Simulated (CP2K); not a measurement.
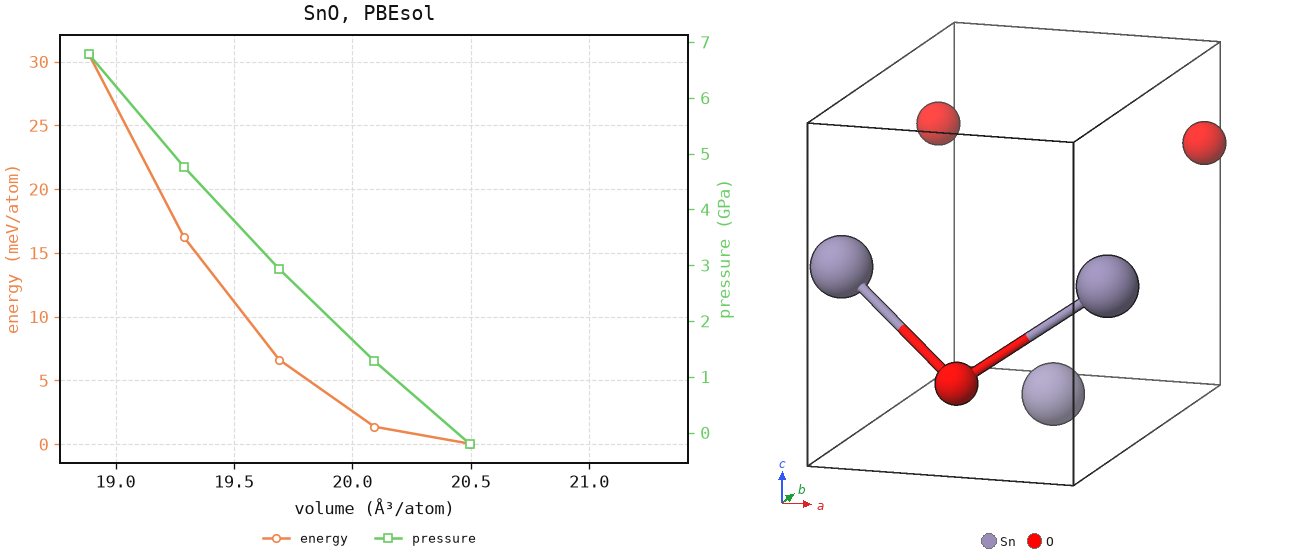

The figure shows the energy and pressure against volume for SnO, space group Pmn2_1 (No. 31). The conventional cell is drawn beside the plot.

Cell as given: a = 3.355 Å, b = 5.674 Å, c = 4.222 Å, α = 90.00°, β = 90.00°, γ = 90.00°; 4 atoms.

Calculation (CP2K 2026.2): DFT in Gaussian orbitals with a plane-wave density, no spin polarisation; energies at scaled volumes of the given cell, shape and fractions fixed, counted from the fit's minimum, third-order Birch-Murnaghan fit. Level: PBEsol.

| setting | value |
| --- | --- |
| k mesh | 8×5×6 |
| occupations | Fermi–Dirac |
| smearing width | 0.05 eV |
| potentials | GTH PBE with UZH TZVP basis |
| density cutoff | 8163 eV |
| program settings | ngrids 5, basis sets Sn TZVP-MOLOPT-PBE-GTH-q4, basis sets O TZVP-MOLOPT-PBE-GTH-q6, cutoff ry 600 Ry, rel cutoff ry 60 Ry |

The points at volume 20.90 Å³/atom and 21.30 Å³/atom are left out of the plot. What values does the calculation give there?

```
volume (Å³/atom)  energy (meV/atom)  pressure (GPa)
           20.90               2.25           -1.54
           21.30               7.65           -2.75
```

Caveats: shape and atomic fractions are frozen while scaling, which makes layered, chain and framework solids too stiff.

Cost: the PBEsol equation of state behind this (4 atoms in its input) needed 2 min of wall time on 3 threads of Arm Neoverse V1. The host was shared, so the time is rough.
